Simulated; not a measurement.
## Single-point calculation of Zr₁₁PO₂₄ (part 1 of 2)

System: Zr₁₁PO₂₄ (defect cell, 36 atoms in the cell).
Method: DFT PBE, scalar-relativistic, plane waves, PAW, spin-polarised.

The structure derives from an entry of the Crystallography Open Database.

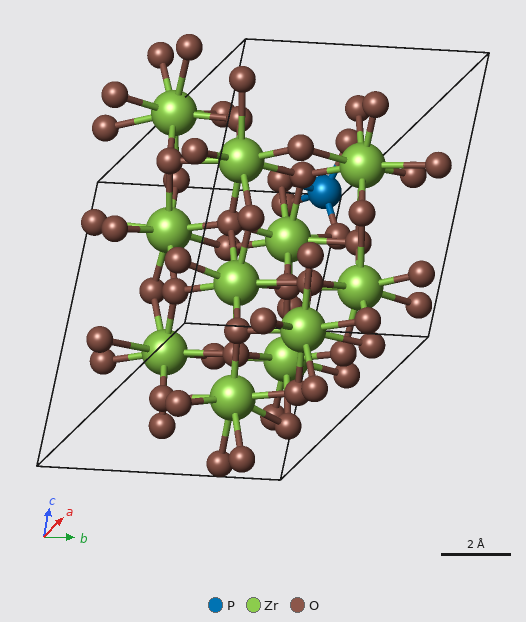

*The structure (ball-and-stick view of the cell of the calculation, seen at an oblique angle; bonded neighbours outside the cell are drawn too). An atom can appear more than once, as a periodic image.*

Input file
```yaml
crystal:
  lattice:
    - [-5.07, 5.07, 0.0]
    - [0.0, 5.07, 5.07]
    - [2.535, 7.605, -5.07]
  atoms:
    - { symbol: P, position: [0.0604104358, -0.0994865579, -0.0216849887], spin: 0.14 }
    - { symbol: Zr, position: [0.6735811635, 0.3304985953, 0.3216615071], spin: 0.01 }
    - { symbol: Zr, position: [0.3401245747, 0.6610465002, 0.6583639716], spin: 0.01 }
    - { symbol: Zr, position: [0.5131530746, 0.4909944291, 0.0064880351], spin: 0.01 }
    - { symbol: Zr, position: [0.1598060394, 0.8430401359, 0.3378203236] }
    - { symbol: Zr, position: [0.822604219, 0.1720610981, 0.6709850546] }
    - { symbol: Zr, position: [-0.0107621676, 0.4910771824, 0.0063302201], spin: 0.01 }
    - { symbol: Zr, position: [0.6591485007, 0.8429241214, 0.3379877721] }
    - { symbol: Zr, position: [0.333808419, 0.1719231479, 0.6710287044] }
    - { symbol: Zr, position: [0.4949801731, 0.014632924, -0.0052687991], spin: 0.01 }
    - { symbol: Zr, position: [0.1585794308, 0.3445937714, 0.3379267921] }
    - { symbol: Zr, position: [0.8317302722, 0.6640568639, 0.6721382199] }
    - { symbol: O, position: [0.7950717815, 0.3183334168, 0.0915562014], spin: 0.02 }
    - { symbol: O, position: [0.4665480735, 0.6384500713, 0.4281307392] }
    - { symbol: O, position: [0.1185361084, -0.0345809428, 0.7966093678], spin: 0.06 }
    - { symbol: O, position: [0.2604716026, 0.8604391536, 0.0518017812], spin: 0.1 }
    - { symbol: O, position: [0.9556871446, 0.1987908343, 0.4015484473] }
    - { symbol: O, position: [0.6188615189, 0.5311966065, 0.7388572097] }
    - { symbol: O, position: [0.8273862831, 0.8605588537, 0.050874027], spin: 0.1 }
    - { symbol: O, position: [0.443409066, 0.1986851511, 0.4018034767] }
    - { symbol: O, position: [0.1104714982, 0.5315336944, 0.7392034375] }
    - { symbol: O, position: [0.2888387497, 0.313651144, 0.1083121762] }
    - { symbol: O, position: [0.9587155043, 0.6431545116, 0.4390604067] }
    - { symbol: O, position: [0.6399222405, -0.0306868024, 0.7505897322] }
    - { symbol: O, position: [0.4026487399, -0.0463344403, 0.241059653] }
    - { symbol: O, position: [0.0493775907, 0.2944079503, 0.6064415006] }
    - { symbol: O, position: [0.7005099906, 0.6604331794, 0.9380920216], spin: 0.01 }
    - { symbol: O, position: [0.8612628416, 0.5389668833, 0.2385087837] }
    - { symbol: O, position: [0.508939439, 0.8674275221, 0.5729763757] }
    - { symbol: O, position: [0.2347770148, 0.2058538335, 0.89915252] }
    - { symbol: O, position: [0.3613063201, 0.5384599354, 0.238784975] }
    - { symbol: O, position: [0.0503235642, 0.8674948493, 0.5727753127] }
    - { symbol: O, position: [0.6593800588, 0.2061133675, 0.899081436] }
    - { symbol: O, position: [0.8638103838, -0.0173455423, 0.2891944771] }
    - { symbol: O, position: [0.5425868681, 0.3160709783, 0.597972845] }
    - { symbol: O, position: [0.2154278581, 0.6378443117, 0.9315707226] }
magnetization:
  spin_polarized: true
basis:
  ecutwfc: 420
  fft_grid_basis: typed
kpoints:
  mp_grid: { grid: [2, 2, 2] }
hamiltonian:
  xc: pbe
  pseudopotentials: { kind: paw }
scf:
  occupations: { method: gaussian, width: 0.05 }
  n_extra_bands: 14
output:
  forces: true
  stress: false
  eigenvalues: true
  bader: false
  write_density: false
  volumetric_format: npy
  populations: true
  band_densities:
    - { e_range: [-1.07, -0.46] }
    - { e_range: [0.47, 1.08] }
    - { e_range: [-0.7, -0.44] }
  dos:
    e_range: [-30, 8]
    de: 0.02
    method: { smearing: { sigma: 0.03, scheme: gaussian } }
    projected: { site_lists: { O: [O], P: [P], Zr: [Zr] } }
checkpoint:
  read: start.run
  write: ck
  compress: false
  write_wavefunctions: false
  write_every: 100000
```

Machine: 4 threads of Arm Neoverse V2, 24 GiB of memory available, shared host.

Launch command:
```bash
dft run input.yaml --threads 4 --pin off --max-ram 10240MiB --backend cpu --events-out ev --progress --plain --runs-dir out
```

Output
```
Warning: the band count 155 (scf.n_extra_bands) hosts the net moment |M| = 0.4800 μB (N_el = 281) but caps the reachable moment at 2·n_bands − N_el = 29.0000 μB, below the 177 bands that the automatic rule leaves for it — a moment growing past the seed, or the majority channel's smearing tail, pins there with fewer empty majority states than that count leaves; raise or omit scf.n_extra_bands unless the cap is intended
Warning: checkpoint.read: spin seed differs: saved ae99d56af58f…, current 398be7c7fce1…; the loaded state replaces the seed-built initial guess (but the starting_ns of a DFT+U solve that opens without the state's occupation matrices), so the run may converge into the producing seed's basin, or, where the symmetry group that follows from this deck's starting moments and starting_ns does not hold the saved magnetisation, lose that magnetisation at its first build. Where atoms have moved since the state was saved, this difference can also decide whether moments are moved with them. A self-consistent run of this deck without the state starts from its starting moments and, under a DFT+U term, its starting_ns
scf.n_extra_bands = 14 over 141 filled bands (N_el = 281.0): the run solves 155 bands
Engine: dft, aarch64-unknown-linux-gnu
Pseudopotentials: kind: paw
Pseudopotential: P, paw, valence charge 5, recommended cutoff 420 eV (normal), P.paw
Pseudopotential: Zr, paw, valence charge 12, recommended cutoff 420 eV (normal), Zr.paw
Pseudopotential: O, paw, valence charge 6, recommended cutoff 420 eV (normal), O.paw
Functional definition: PBE
  parameter kappa = 0.804
  parameter beta = 0.06672455060314922
  exchange = pbe_x(kappa = kappa, mu = beta*pi^2/3)
  correlation = pbe_c(beta = beta)
Crystal: 36 atoms, lattice volume = 390.972 Å³
Basis set: ecut = 420 eV, 7567 PW (Γ), exchange–correlation on 96×96×128 points (8 copies of the dense FFT grid, shifted against one another)
Bands: 155, of which v1, the nominal top of the filled ones, is band 141 counted from 1 (140 counted from 0)
Symmetry: 1 space group operations
Space group: P1 (ITA 1), of the structure as read, at distance tolerance 7.3e-5 Å
Magnetic group: BNS 1.1 (UNI 1), of the structure as read, at distance tolerance 7.3e-5 Å
k-points: 8
Non-local potential: P, projectors of the file, l = 0: 2, l = 1: 2, l = 2: 2
Non-local potential: Zr, projectors of the file, l = 0: 3, l = 1: 2, l = 2: 2, l = 3: 2
Non-local potential: O, projectors of the file, l = 0: 2, l = 1: 2, l = 2: 1
PAW form: soft (Blöchl's): semilocal exchange-correlation on the pseudo side does not see the compensation charge
PAW one-centre angular grid: P, 110 points (default); XC on 64 Gauss nodes
PAW one-centre angular grid: Zr, 590 points (default); XC on 64 Gauss nodes
PAW one-centre angular grid: O, 110 points (default); XC on 64 Gauss nodes
Initial density: read from a saved state, or passed on in memory by an earlier SCF of this step, an earlier step, the calling program or the single point that the run made first
Stability of the state it starts from, as read at its close in the collinear treatment: not read negative (Ritz values of 1 − χ₀K, real part plus size of imaginary part, from 0.87 to 0.95, by its mixing steps under no symmetry); its run was given moments
Starting moments: Σ|m| = 0.48 μB on 11 of 36 sites; this step starts from the density that it was given
Initial wavefunctions: pseudopotential atomic-orbital guess
Functional: x = pbe(κ = 0.804, μ = 0.2195149727645171), c = pbe(β = 0.06672455060314922)
iter 1 solved again at ethr=3.18e-8 eV; its pass at ethr=3.10e-3 eV (dr2=8.93e-5 eV) is discarded
SCF iter   1: F=—  HF=-60450.996750 eV  |F-HF|=—  |Δ(HF+E_count)|=         —  Δρ=7.41e-7 (↑7.41e-7 ↓7.26e-7)  dr2=6.74e-9  dr2_m=2.99e-10  M=1.000 μB ∫|m|=1.048 μB  β_m=0.30  ethr=3.18e-8  ⟨swp⟩=5.9  Hψ=18809  notcnv=0
eigensolver tolerance schedule: the retry pair's looser diagonalisation over-reported the residual by 13252.88 of it (diagonalisation noise at 0.16 of the residual, at the tolerance the schedule requests for it); recorded, not acted on — ethr = c·dr2/N_el stays at c = 1.0e-1
preconditioner: auto → Resta (q_TF=auto, 2.582 Å⁻¹)  ε∞=4.7  [insulator: Δε(μ)=0.950 eV  Ē_g=15.747 eV  σ=0.050 eV  W_gap=1.00  n_scr=108 (ndim 8)  ℏωp=30.2 eV  f_vac=0.018  D(μ)=0.00/eV (n_scr^D=0)  ε∞_Penn≈4.7]
spin=Collinear: Resta preconditioning applied to the charge; magnetization (m = ρ↑ − ρ↓) channel mixes plain (no charge-response kernel on spin).
SCF iter   2: F=-60450.996755 eV  HF=-60450.996755 eV  |F-HF|=3.01e-9  |Δ(HF+E_count)|=   5.02e-6  Δρ=5.04e-7 (↑4.89e-7 ↓5.04e-7)  dr2=3.23e-9  dr2_m=1.54e-10  M=1.000 μB ∫|m|=1.048 μB  ethr=2.40e-12  ⟨swp⟩=10.2  Hψ=8538  notcnv=0
SCF 1 converged in 2 iterations: F = -60450.996755 eV  dr2 = 3.23e-9
  greatest PAW one-centre occupation: 0.995 electrons in one spin orbital (limit 2), on the Zr atom at site 11 (counted from 0), in its partial waves of l = 0
NSCF: frozen V_eff on 8 k-points
SCF converged after 2 iterations
Magnetization: 1.0000 μB (141.0000 up, 140.0000 down)
Absolute magnetization: 1.0551 μB (∫|ρ↑−ρ↓|, with the PAW one-centre terms)
Spin contamination: 0.0025 ħ² per cell (⟨S²⟩ above its minimum at these occupations)
Per-site moments (μB) at R_I (Å): [(0.13920174137811053, 0.6788761791677421), (0.0069187584724065415, 0.8341089279970526), (0.006511223329970448, 0.835995397752188), (0.006713473933148284, 0.8400138434189538), (0.0019325446842611315, 0.8413297190332116), (0.0013004221318477051, 0.8362635291850192), (0.006785912613814269, 0.8400934479191068), (0.0018586359716984398, 0.8406173652801818), (0.0012883229530345538, 0.8362776357449542), (0.008385386440631297, 0.868528353021774), (0.0005102995117066573, 0.8355161841373309), (0.0006127032216396866, 0.8319259144963032), (0.016547597390362673, 0.8341089279970526), (0.00034994715482064424, 0.835995397752188), (0.06322343568543795, 0.6788761791677421), (0.10383648746488806, 0.7017367427889272), (0.0011665310895751881, 0.8445795377079309), (0.0002834926938816228, 0.8386502595119687), (0.10265180540723194, 0.7003008573147653), (0.0011704805680578083, 0.8445242847644004), (0.0002808758629725996, 0.8388496267962814), (0.0004090567070331697, 0.8355161841373309), (0.0010446354564625036, 0.8459894000734471), (0.00026656327318956205, 0.8319259144963032), (0.0040316340673142185, 0.8652686213810866), (0.0011257113086655046, 0.8509620745569069), (0.01190777615722127, 0.8629815992507444), (0.004137568997967384, 0.8506823980337266), (0.0019310203281418786, 0.8556689768025376), (0.0018025586477872283, 0.8362776357449542), (0.004209229561039738, 0.850938865026877), (0.0019841526426464915, 0.8554886434735531), (0.0018110438803752963, 0.8362635291850192), (0.0008150158511421888, 0.8406173652801818), (0.0019287480972703741, 0.8535480954119778), (-0.0013902467972641726, 0.6937815812254826)]
Free energy (F): -60450.996755 eV
Harris-Foulkes:  -60450.996755 eV  (|F-HF|=3.01e-9)
Internal energy: -60450.996755 eV  (E = F + TS)
E sigma→0 (E₀):  -60450.996755 eV
Fermi energy:    14.810732 eV
--- Per-component energies (eV) ---
  E_band       = -706.119423
  E_kinetic    = 8026.951033
  E_local      = -13744.571019  (includes V_loc(G=0)·N_el)
  E_nonlocal   = 2015.374024
  E_hartree    = 4601.222331
  E_xc         = -3649.725137
  E_vxc        = -4472.637157  (∫ρ·V_xc dr)
  E_paw        = -36847.176861  (= ΣΔE_a)
  E_vpaw       = -1733.742454  (= ΣTr[D̂ρ^β])
  E_aug_tail   = 0.059884  (compensation charges beyond the density's cutoff)
  E_ewald      = -20853.131011
  E_smearing   = -0.000000  (= −TS)
  E_closure    = -0.000000  (closes the sum)
  Σ components = -60450.996755   (vs F -60450.996755, Δ=0.00e0)
```

The run behind this (36 atoms in its input, 2 SCF iterations) took 72 s of wall time on 4 threads of Arm Neoverse V2. The machine was shared, so the time is rough. The program was a development build.
